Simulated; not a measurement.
# V_S (site 2) (+1) in a 56-atom cell of SrAl2S4 (Cccm)

Wanted: the geometry of V_S (site 2) at charge +1 in SrAl2S4 (Cccm), and the states that it brings. We take a cell of 56 host atoms with 1 S taken out.

Method: plane-wave PAW DFT, PBEsol; relaxation and single points of a defect supercell at fixed charge in a uniform background.

### 1. The starting structure

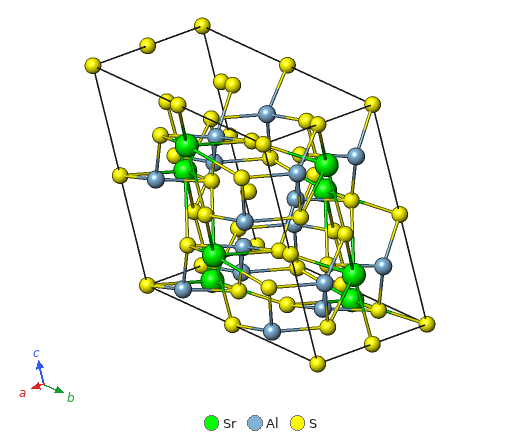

Start, viewed slightly off an axis; strontium green, aluminium light blue, sulfur yellow. Bonds to atoms that aren't drawn are left out. Some periodic images of atoms are drawn too.

The cell holds 55 atoms: 8 Sr, 16 Al and 31 S. Its edges and angles: a = 14.695 Å, b = 11.978 Å, c = 11.937 Å, α = 75.8°, β = 52.2°, γ = 52.0°. It derives from SrAl2S4 (space group Cccm). Nearest the centre at fractional (0.417, 0.417, 0.833): Al14 at 2.27 Å, Al12 at 2.27 Å, Sr8 at 3.11 Å, Sr6 at 3.11 Å, S48 at 3.44 Å, S49 at 3.45 Å, S52 at 3.45 Å, S30 at 3.75 Å. The cell carries charge +1.

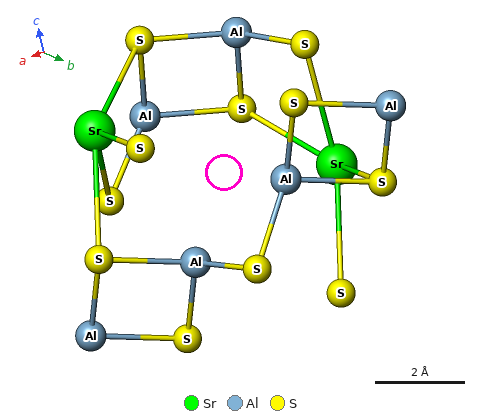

The atoms within 5 Å of the centre. A ring marks the centre wherever it is empty.

Screening for the image-charge correction: ε∞ = (5.15, 4.65, 4.64), ε0 = (9.32, 8.46, 7.92), computed on the host (DFPT, PBEsol).

The cell's shortest repeat is 11.8 Å.

The total moment is held at 1 μB.

### 2. Relaxing the atoms, PBEsol

The atoms start from small random displacements, which break the site symmetry. Forces are taken at the zone centre alone. The cell holds 1 electron fewer than the neutral one, with a uniform background that keeps it neutral on the whole. The electron count is odd, so at least one spin is unpaired; this run locks the moment at 1 μB.

qp1_M1.relax/input.yaml reads:

```yaml
crystal:
  lattice:
    - [0.0, 10.36681651, 10.41477529]
    - [5.9170856, 0.0, 10.41477529]
    - [5.9170856, 10.36681651, 0.0]
  atoms:
    - { symbol: Sr, position: [0.375, 0.875, 0.125] }
    - { symbol: Sr, position: [0.375, 0.875, 0.625] }
    - { symbol: Sr, position: [0.875, 0.375, 0.125] }
    - { symbol: Sr, position: [0.875, 0.375, 0.625] }
    - { symbol: Sr, position: [0.125, 0.625, 0.375] }
    - { symbol: Sr, position: [0.125, 0.625, 0.875] }
    - { symbol: Sr, position: [0.625, 0.125, 0.375] }
    - { symbol: Sr, position: [0.625, 0.125, 0.875] }
    - { symbol: Al, position: [0.11860937, 0.88139063, 0.11981371] }
    - { symbol: Al, position: [0.11860937, 0.88139063, 0.61981371] }
    - { symbol: Al, position: [0.61860937, 0.38139063, 0.11981371] }
    - { symbol: Al, position: [0.61860937, 0.38139063, 0.61981371] }
    - { symbol: Al, position: [0.38139063, 0.61860937, 0.38018629] }
    - { symbol: Al, position: [0.38139063, 0.61860937, 0.88018629] }
    - { symbol: Al, position: [0.88139063, 0.11860937, 0.38018629] }
    - { symbol: Al, position: [0.88139063, 0.11860937, 0.88018629] }
    - { symbol: Al, position: [0.36981371, 0.13018629, 0.36860937] }
    - { symbol: Al, position: [0.36981371, 0.13018629, 0.86860937] }
    - { symbol: Al, position: [0.86981371, 0.63018629, 0.36860937] }
    - { symbol: Al, position: [0.86981371, 0.63018629, 0.86860937] }
    - { symbol: Al, position: [0.13018629, 0.36981371, 0.13139063] }
    - { symbol: Al, position: [0.13018629, 0.36981371, 0.63139063] }
    - { symbol: Al, position: [0.63018629, 0.86981371, 0.13139063] }
    - { symbol: Al, position: [0.63018629, 0.86981371, 0.63139063] }
    - { symbol: S, position: [0.32363617, 0.67636383, 0.09106716] }
    - { symbol: S, position: [0.32363617, 0.67636383, 0.59106716] }
    - { symbol: S, position: [0.82363617, 0.17636383, 0.09106716] }
    - { symbol: S, position: [0.82363617, 0.17636383, 0.59106716] }
    - { symbol: S, position: [0.17636383, 0.82363617, 0.40893284] }
    - { symbol: S, position: [0.17636383, 0.82363617, 0.90893284] }
    - { symbol: S, position: [0.67636383, 0.32363617, 0.40893284] }
    - { symbol: S, position: [0.67636383, 0.32363617, 0.90893284] }
    - { symbol: S, position: [0.34106716, 0.15893284, 0.07363617] }
    - { symbol: S, position: [0.34106716, 0.15893284, 0.57363617] }
    - { symbol: S, position: [0.84106716, 0.65893284, 0.07363617] }
    - { symbol: S, position: [0.84106716, 0.65893284, 0.57363617] }
    - { symbol: S, position: [0.15893284, 0.34106716, 0.42636383] }
    - { symbol: S, position: [0.15893284, 0.34106716, 0.92636383] }
    - { symbol: S, position: [0.65893284, 0.84106716, 0.42636383] }
    - { symbol: S, position: [0.65893284, 0.84106716, 0.92636383] }
    - { symbol: S, position: [0.41743095, 0.91743095, 0.33256905] }
    - { symbol: S, position: [0.41743095, 0.91743095, 0.83256905] }
    - { symbol: S, position: [0.91743095, 0.41743095, 0.33256905] }
    - { symbol: S, position: [0.91743095, 0.41743095, 0.83256905] }
    - { symbol: S, position: [0.08256905, 0.08256905, 0.16743095] }
    - { symbol: S, position: [0.08256905, 0.08256905, 0.66743095] }
    - { symbol: S, position: [0.58256905, 0.58256905, 0.16743095] }
    - { symbol: S, position: [0.58256905, 0.58256905, 0.66743095] }
    - { symbol: S, position: [0.08256905, 0.58256905, 0.16743095] }
    - { symbol: S, position: [0.08256905, 0.58256905, 0.66743095] }
    - { symbol: S, position: [0.58256905, 0.08256905, 0.16743095] }
    - { symbol: S, position: [0.58256905, 0.08256905, 0.66743095] }
    - { symbol: S, position: [0.41743095, 0.41743095, 0.33256905] }
    - { symbol: S, position: [0.41743095, 0.41743095, 0.83256905] }
    - { symbol: S, position: [0.91743095, 0.91743095, 0.33256905] }
    - { symbol: S, position: [0.91743095, 0.91743095, 0.83256905] }
  supercell: [1, 1, 1]
  defects: [{ vacancy: 53 }]
total_charge: 1
basis:
  ecutwfc: 420
  xc_grid: 2
hamiltonian:
  xc: pbesol
kpoints:
  mp_grid: { grid: [1, 1, 1] }
magnetization:
  spin_polarized: true
  initial_magnetization: 1
  spin_locking: { lock_magnetization: hard }
scf:
  occupations: { method: fixed }
  max_iter: 60
output:
  forces: true
  charged_corrections: { epsilon: [5.15, 4.65, 4.64], static_epsilon: [9.32, 8.46, 7.92] }
relax:
  f_tol: 0.02
  max_steps: 80
  random_displacement: { seed: 7977 }
checkpoint:
  write: "../qp1_M1.relax.run"
  compress: false
  write_wavefunctions: true
  write_every: 100000
```

The run is started by

```
$ dft run input.yaml --threads 4 --pin off --max-ram 6594MiB --backend cpu --events-out ev --progress --plain --runs-dir out
```

Numbers of over 12 decimals in the logs are rounded to 6 here.

Log:

```text
[... repeated set-up lines and file paths are left out, and long positions are rounded to six places ...]
Engine: dft, aarch64-unknown-linux-gnu
Pseudopotentials: kind: paw
Pseudopotential: Sr, paw, valence charge 10, recommended cutoff 420 eV (normal), Sr.paw
Pseudopotential: Al, paw, valence charge 3, recommended cutoff 420 eV (normal), Al.paw
Pseudopotential: S, paw, valence charge 6, recommended cutoff 420 eV (normal), S.paw
Functional definition: PBEsol
  exchange = pbesol_x
  correlation = pbesol_c
Crystal: 55 atoms, lattice volume = 1277.713 Å³
Basis set: ecut = 420 eV, 24919 PW (Γ), exchange–correlation on 200×162×160 points (8 copies of the dense FFT grid, shifted against one another)
Bands: 212, of which v1, the nominal top of the filled ones, is band 157 counted from 1 (156 counted from 0)
Symmetry: 1 space group operations
k-points: 1
Non-local potential: Sr, projectors of the file, l = 0: 3, l = 1: 2, l = 2: 2
Non-local potential: Al, projectors of the file, l = 0: 2, l = 1: 2, l = 2: 1
Non-local potential: S, projectors of the file, l = 0: 2, l = 1: 2, l = 2: 2
PAW form: soft (Blöchl's): semilocal exchange-correlation on the pseudo side does not see the compensation charge
PAW frozen core: Sr, regenerated for the run's functional, and the local potential with it (the file was generated under x = pbe(κ = 0.804, μ = 0.219515), c = pbe(β = 0.066725))
PAW frozen core: Al, regenerated for the run's functional, and the local potential with it (the file was generated under x = pbe(κ = 0.804, μ = 0.219515), c = pbe(β = 0.066725))
PAW frozen core: S, regenerated for the run's functional, and the local potential with it (the file was generated under x = pbe(κ = 0.804, μ = 0.219515), c = pbe(β = 0.066725))
PAW one-centre angular grid: Sr, 110 points (default); XC on 64 Gauss nodes
PAW one-centre angular grid: Al, 110 points (default); XC on 64 Gauss nodes
PAW one-centre angular grid: S, 110 points (default); XC on 64 Gauss nodes
Initial density: superposition of atomic densities (chi_scale 0.1, normalization cell, long waves kept (reshape's long-wave potential 0.10 eV rms))
Starting moments: Σ|m| = 1 μB on 55 of 55 sites
Initial wavefunctions: pseudopotential atomic-orbital guess
Functional: x = pbesol(κ = 0.804, μ = 0.123457), c = pbesol(β = 0.046)
SCF iter   1: F=—  HF=-63857.663754 eV  |F-HF|=—  |Δ(HF+E_count)|=         —  Δρ=1.93e-2 (↑1.87e-2 ↓1.93e-2)  dr2=3.21e1  dr2_m=4.31e-2  M=1.000 μB ∫|m|=1.015 μB  β_m=0.30  ethr=3.10e-3  ⟨swp⟩=10.0  Hψ=1980  notcnv=0  defer=106
preconditioner: auto → Resta (q_TF=auto, 2.158 Å⁻¹)  ε∞=3.9  [insulator: Δε(μ)=1.415 eV  Ē_g=9.566 eV  n_scr=192 (ndim 8)  ℏωp=16.4 eV  f_vac=0.000  ε∞_Penn≈3.9]
spin=Collinear: Resta preconditioning applied to the charge; magnetization (m = ρ↑ − ρ↓) channel mixes plain (no charge-response kernel on spin).
SCF iter   2: F=—  HF=-63851.538805 eV  |F-HF|=—  |Δ(HF+E_count)|=    6.12e0  Δρ=1.37e-2 (↑1.33e-2 ↓1.37e-2)  dr2=1.65e1  dr2_m=2.51e-2  M=1.000 μB ∫|m|=1.017 μB  β_m=0.65  ethr=3.10e-3  ⟨swp⟩=4.0  Hψ=762  notcnv=0  defer=103
SCF iter   3: F=—  HF=-63845.396269 eV  |F-HF|=—  |Δ(HF+E_count)|=    6.14e0  Δρ=2.28e-3 (↑2.28e-3 ↓2.28e-3)  dr2=3.11e-1  dr2_m=3.99e-4  M=1.000 μB ∫|m|=1.049 μB  β_m=0.82  ethr=3.10e-3  ⟨swp⟩=4.5  Hψ=683  notcnv=0  defer=103
SCF iter   4: F=—  HF=-63845.451496 eV  |F-HF|=—  |Δ(HF+E_count)|=   5.52e-2  Δρ=5.55e-4 (↑5.55e-4 ↓5.46e-4)  dr2=2.78e-2  dr2_m=1.69e-5  M=1.000 μB ∫|m|=1.059 μB  β_m=0.86  ethr=9.93e-5  ⟨swp⟩=4.0  Hψ=750  notcnv=0  defer=107
SCF iter   5: F=—  HF=-63845.467672 eV  |F-HF|=—  |Δ(HF+E_count)|=   1.62e-2  Δρ=1.80e-4 (↑1.80e-4 ↓1.77e-4)  dr2=4.45e-3  dr2_m=1.34e-6  M=1.000 μB ∫|m|=1.057 μB  β_m=0.93  ethr=8.87e-6  ⟨swp⟩=3.5  Hψ=533  notcnv=0  defer=107
SCF iter   6: F=—  HF=-63845.475998 eV  |F-HF|=—  |Δ(HF+E_count)|=   8.33e-3  Δρ=6.88e-5 (↑6.79e-5 ↓6.88e-5)  dr2=6.54e-4  dr2_m=3.68e-7  M=1.000 μB ∫|m|=1.057 μB  β_m=0.97  ethr=1.42e-6  ⟨swp⟩=2.5  Hψ=616  notcnv=0  defer=107
SCF iter   7: F=—  HF=-63845.477383 eV  |F-HF|=—  |Δ(HF+E_count)|=   1.39e-3  Δρ=2.19e-5 (↑2.14e-5 ↓2.19e-5)  dr2=5.04e-5  dr2_m=4.65e-8  M=1.000 μB ∫|m|=1.056 μB  β_m=0.98  ethr=2.09e-7  ⟨swp⟩=2.5  Hψ=626  notcnv=0  defer=107
SCF iter   8: F=—  HF=-63845.477504 eV  |F-HF|=—  |Δ(HF+E_count)|=   1.21e-4  Δρ=9.35e-6 (↑8.91e-6 ↓9.35e-6)  dr2=9.53e-6  dr2_m=9.14e-9  M=1.000 μB ∫|m|=1.056 μB  β_m=0.91  ethr=3.19e-9  ⟨swp⟩=5.0  Hψ=1442  notcnv=0
SCF iter   9: F=-63845.477510 eV  HF=-63845.477509 eV  |F-HF|=4.85e-7  |Δ(HF+E_count)|=   5.17e-6  Δρ=2.44e-6 (↑2.34e-6 ↓2.44e-6)  dr2=5.16e-7  dr2_m=1.24e-9  M=1.000 μB ∫|m|=1.056 μB  ethr=3.04e-9  ⟨swp⟩=2.0  Hψ=1303  notcnv=0
SCF 1 converged in 9 iterations: F = -63845.477510 eV  dr2 = 5.16e-7
  greatest PAW one-centre occupation: 0.986 electrons in one spin orbital (limit 2), on the Sr atom at site 5 (counted from 0), in its partial waves of l = 0
relax step   1: F+E_penalty+E_count = -63845.47750988 eV  Δ(F+E_penalty+E_count) = +0.000e0 eV  max|allowed force component| = 1.172e0 eV/Å  Δτ_max = 0.0000 Å  (9 SCF iters, dr2 threshold 1.00e-5 eV, accepted)
[... the SCF cycles and remarks between the steps are left out from here to the last step ...]
relax step   2: F+E_penalty+E_count = -63846.44346720 eV  Δ(F+E_penalty+E_count) = -9.660e-1 eV  max|allowed force component| = 5.226e-1 eV/Å  Δτ_max = 0.1944 Å  (7 SCF iters, dr2 threshold 8.59e-5 eV, accepted)
relax step   3: F+E_penalty+E_count = -63846.65818693 eV  Δ(F+E_penalty+E_count) = -2.147e-1 eV  max|allowed force component| = 1.489e-1 eV/Å  Δτ_max = 0.1162 Å  (6 SCF iters, dr2 threshold 1.71e-5 eV, accepted)
relax step   4: F+E_penalty+E_count = -63846.67353473 eV  Δ(F+E_penalty+E_count) = -1.535e-2 eV  max|allowed force component| = 2.376e-2 eV/Å  Δτ_max = 0.0247 Å  (5 SCF iters, dr2 threshold 1.80e-6 eV, accepted)
SCF iter   1: F=—  HF=-63846.673223 eV  |F-HF|=—  |Δ(HF+E_count)|=         —  Δρ=1.33e-4 (↑1.28e-4 ↓1.33e-4)  dr2=9.96e-4  dr2_m=6.95e-6  M=1.000 μB ∫|m|=1.051 μB  β_m=0.30  ethr=3.97e-6  ⟨swp⟩=5.5  Hψ=796  notcnv=0  defer=107
SCF iter   2: F=—  HF=-63846.673183 eV  |F-HF|=—  |Δ(HF+E_count)|=   3.99e-5  Δρ=9.53e-5 (↑9.14e-5 ↓9.53e-5)  dr2=4.63e-4  dr2_m=3.73e-6  M=1.000 μB ∫|m|=1.051 μB  β_m=0.63  ethr=3.18e-7  ⟨swp⟩=1.0  Hψ=440  notcnv=0  defer=107
SCF iter   3: F=—  HF=-63846.673104 eV  |F-HF|=—  |Δ(HF+E_count)|=   7.92e-5  Δρ=1.65e-5 (↑1.57e-5 ↓1.65e-5)  dr2=1.08e-5  dr2_m=1.50e-7  M=1.000 μB ∫|m|=1.051 μB  β_m=0.70  ethr=1.48e-7  ⟨swp⟩=2.0  Hψ=625  notcnv=0  defer=105
SCF iter   4: F=—  HF=-63846.674284 eV  |F-HF|=—  |Δ(HF+E_count)|=   1.18e-3  Δρ=4.26e-6 (↑3.87e-6 ↓4.26e-6)  dr2=1.04e-6  dr2_m=1.98e-8  M=1.000 μB ∫|m|=1.051 μB  β_m=0.76  ethr=3.44e-9  ⟨swp⟩=2.0  Hψ=628  notcnv=0  defer=100
iter 5 did not close the SCF: its close was put off for a magnetic moment that had not settled (scf_convergence_deferred on its scf_iter line)
SCF iter   5: F=-63846.674284 eV  HF=-63846.674284 eV  |F-HF|=8.30e-8  |Δ(HF+E_count)|=   4.73e-7  Δρ=1.20e-6 (↑1.13e-6 ↓1.20e-6)  dr2=9.59e-8  dr2_m=1.87e-9  M=1.000 μB ∫|m|=1.051 μB  β_m=0.88  ethr=3.19e-11  ⟨swp⟩=3.0  Hψ=1513  notcnv=0
SCF iter   6: F=-63846.674284 eV  HF=-63846.674284 eV  |F-HF|=7.95e-9  |Δ(HF+E_count)|=   9.91e-8  Δρ=4.23e-7 (↑4.23e-7 ↓4.05e-7)  dr2=2.01e-8  dr2_m=1.11e-10  M=1.000 μB ∫|m|=1.051 μB  ethr=3.06e-11  ⟨swp⟩=2.0  Hψ=1175  notcnv=0
SCF 5 converged in 6 iterations: F = -63846.674284 eV  dr2 = 2.01e-8
relax step   5: F+E_penalty+E_count = -63846.67428421 eV  Δ(F+E_penalty+E_count) = -7.495e-4 eV  max|allowed force component| = 7.480e-3 eV/Å  Δτ_max = 0.0107 Å  (6 SCF iters, accepted)
NSCF: frozen V_eff on 1 k-points
the band table was solved once a step of the walk had ended and its energy, with any forces and stress, was formed, with the checks that follow a solve (2364 applications of the Hamiltonian). They found nothing against the state; [...]
SCF converged after 6 iterations
Stability checked in part: among states of this total moment the steps that led to this state did not find it unstable. No probe was made; neither looks for a lower state of another moment (fixed_total_moment; see scf.lower_state_search)
Magnetization: 1.0000 μB (157.0000 up, 156.0000 down)
Absolute magnetization: 1.0538 μB (∫|ρ↑−ρ↓|, with the PAW one-centre terms)
Spin contamination: 0.0031 ħ² per cell (⟨S²⟩ above its minimum at these occupations)
Per-site moments (μB) at R_I (Å): [(0.000945754, 1.258334), (0.000528857, 1.250890), (0.000949047, 1.258066), [... 52 left out ...]
Free energy (F): -63846.674284 eV
Harris-Foulkes:  -63846.674284 eV  (|F-HF|=7.95e-9)
Internal energy: -63846.674284 eV  (E = F + TS)
E sigma→0 (E₀):  -63846.674284 eV
Fermi energy:    5.082637 (↑ 5.082637, ↓ 4.320940) eV
--- Per-component energies (eV) ---
  E_band       = -1023.479565
  E_kinetic    = 5661.250918
  E_local      = -10517.842121  (includes V_loc(G=0)·N_el)
  E_nonlocal   = 2671.767066
  E_hartree    = 3094.311742
  E_xc         = -4993.858943
  E_vxc        = -4480.719527  (∫ρ·V_xc dr)
  E_paw        = -46542.453256  (= ΣΔE_a)
  E_vpaw       = -546.560337  (= ΣTr[D̂ρ^β])
  E_aug_tail   = -0.000001  (compensation charges beyond the density's cutoff)
  E_ewald      = -13223.151121
  E_core_change = 3.301432  (= ΣΔE_core)
  E_smearing   = -0.000000  (= −TS)
  E_closure    = -0.000000  (closes the sum)
  E_deformation_potential = 12.107046  (in the stress; not in F)
  Σ components = -63846.674284   (vs F -63846.674284, Δ=0.00e0)
--- Forces (eV/Å), atoms counted from 1 ---
  atom   1  Sr    -0.00237236    -0.00026892     0.00012748
  atom   2  Sr    -0.00173050     0.00239357    -0.00074957
  [... 3 atoms left out ...]
  atom   6  Sr    -0.00369936    -0.00143513     0.00001902
  [... 1 atom left out ...]
  atom   8  Sr     0.00333989     0.00230748    -0.00025087
  [... 3 atoms left out ...]
  atom  12  Al     0.00114107    -0.00747964    -0.00109407
  [... 1 atom left out ...]
  atom  14  Al    -0.00342046     0.00574367    -0.00223720
  [... 6 atoms left out ...]
  atom  21  Al    -0.00352464     0.00028571    -0.00158201
  [... 6 atoms left out ...]
  atom  28  S      0.00334895    -0.00198002     0.00210259
  [... 1 atom left out ...]
  atom  30  S     -0.00277203    -0.00116022     0.00162489
  [... 17 atoms left out ...]
  atom  48  S     -0.00011591    -0.00054664     0.00261993
  atom  49  S      0.00050229    -0.00032939    -0.00137632
  [... 2 atoms left out ...]
  atom  52  S     -0.00024441     0.00126993     0.00003088
  [... 3 atoms left out ...]
  max |Σ_I F_I| component: 4.42e-5 eV/Å
--- Charged-cell corrections in eV (Makov–Payne, q = +1.000 e, ε = [9.320, 8.460, 7.920]) ---
  F (periodic)     = -63846.674284  (uncorrected; the corrections below are reported, never added to it)
  E_corr1          = +0.223219  (monopole, q²α_M/2ε̄L, of the cell on which ε is isotropic)
  F Makov-Payne    = -63846.451065  (F + E_corr1; no measured alignment; for a localised charge, not one spread in a band: unchecked)
  no potential alignment in this run, which stands beside a crystal: run the host's input off dft write-host-input, and read the two finished runs by dft place-levels (neither reads a slab, a wire or a sheet, whose cell leaves a vacuum)
--- Band table (eV) ---
  k-point 0 ↑: bands = ["-29.3116", "-29.3111", "-29.1765", "-29.1762", [... 204 left out ...] "10.4766", "10.4940", "10.5241", "10.5462"]
  k-point 0 ↓: bands = ["-29.3094", "-29.3090", "-29.1762", "-29.1760", [... 204 left out ...] "10.4842", "10.5060", "10.5374", "10.5500"]
--- Relaxed structure (5 steps of the walk, 5 accepted, 0 SCFs on fresh bases) ---
  F+E_penalty+E_count = -63846.67428421 eV   max|allowed force component| = 7.480e-3 eV/Å
  atoms:
    - { symbol: Sr, position: [0.374089, 0.876181, 0.126412] }
    - { symbol: Sr, position: [0.373260, 0.879979, 0.622231] }
    [... 3 atoms left out ...]
    - { symbol: Sr, position: [0.109802, 0.635271, 0.881652] }
    [... 1 atom left out ...]
    - { symbol: Sr, position: [0.635993, 0.109075, 0.872349] }
    [... 3 atoms left out ...]
    - { symbol: Al, position: [0.625952, 0.388358, 0.611179] }
    [... 1 atom left out ...]
    - { symbol: Al, position: [0.389236, 0.625182, 0.873659] }
    [... 6 atoms left out ...]
    - { symbol: Al, position: [0.131279, 0.369948, 0.130163] }
    [... 6 atoms left out ...]
    - { symbol: S, position: [0.817361, 0.180162, 0.595069] }
    [... 1 atom left out ...]
    - { symbol: S, position: [0.181085, 0.816481, 0.906483] }
    [... 17 atoms left out ...]
    - { symbol: S, position: [0.588319, 0.587455, 0.661664] }
    - { symbol: S, position: [0.086331, 0.581925, 0.163450] }
    [... 2 atoms left out ...]
    - { symbol: S, position: [0.582617, 0.085573, 0.667392] }
    [... 3 atoms left out ...]
```

The job ended after 54 s (4 threads of Arm Neoverse V2, shared host; peak memory 1.9 GiB).

Step by step:

| step | energy less that of the first step (eV) | largest force component (eV/Å) |
| --- | --- | --- |
| 1 | 0.0000 | 1.1720 |
| 2 | -0.9660 | 0.5226 |
| 3 | -1.1807 | 0.1489 |
| 4 | -1.1960 | 0.0238 |
| 5 | -1.1968 | 0.0075 |

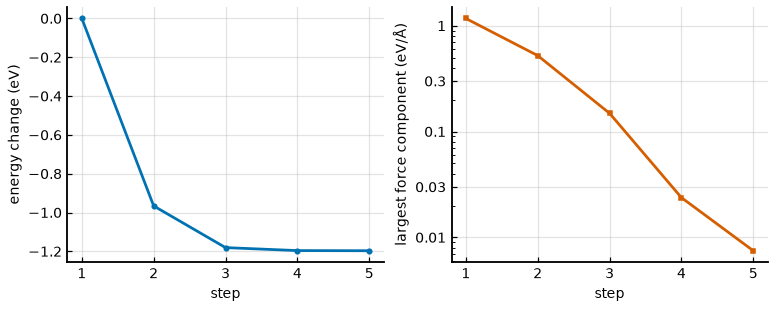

Energy and largest force along the relaxation.

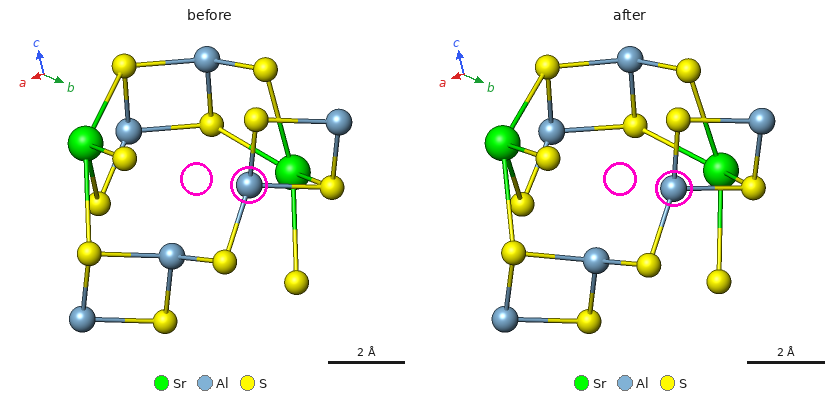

Before and after: the atoms that start within 5 Å of the centre. Al14, which moves most, is ringed if it is among them. A ring with no atom in it marks the empty centre.

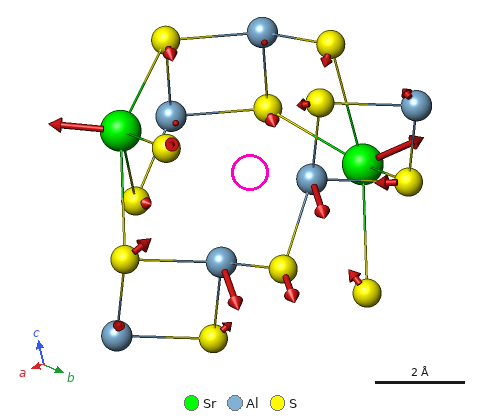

Displacements in the relaxation from the typed sites near the centre, exaggerated, the mean shift taken out; the longest in the cell stands for 0.15 Å. A ring marks the centre wherever it is empty.

The atoms that moved most (Å, from the sites as typed, ahead of the random displacement, the mean shift of all atoms taken out):

```csv
atom,dx,dy,dz,length
Al14,0.005,0.015,0.148,0.149
Al12,-0.005,-0.013,0.147,0.148
Sr6,0.105,-0.088,-0.053,0.147
Sr8,-0.105,0.087,-0.053,0.146
S48,0.000,0.001,0.109,0.109
S30,-0.052,0.024,-0.027,0.063
S28,0.051,-0.023,-0.028,0.062
Sr4,-0.019,0.046,0.032,0.059
```

The largest force component ends at 0.0075 eV/Å, within the tolerance of 0.02 eV/Å. The energy fell by 1.20 eV, counted from the randomly displaced start.

The atoms nearest to the centre after the run:

| atom | distance (Å) |
| --- | --- |
| Al14 | 2.384 |
| Al12 | 2.389 |
| Sr6 | 3.249 |
| Sr8 | 3.252 |
| S49 | 3.406 |
| S52 | 3.415 |
| S48 | 3.551 |
| S30 | 3.680 |
| S28 | 3.687 |

[end of part 1 of 2]

[Logs are printed without paths, hosts, clocks, repeated set-up lines and the standing remarks that a program may print on its own settings, such as how far it seeks lower states.]

[Hosts, paths, dates, database ids (printed as entryN), source tags and the programs' standing remarks are cut or masked in the printed files.]

[A defect's name tells the site on which it was built; relaxed atoms can leave that site.]

[For some hosts the program warned that the k-mesh of the response run may be too coarse for force constants and the static dielectric constant; such warnings are not shown here.]
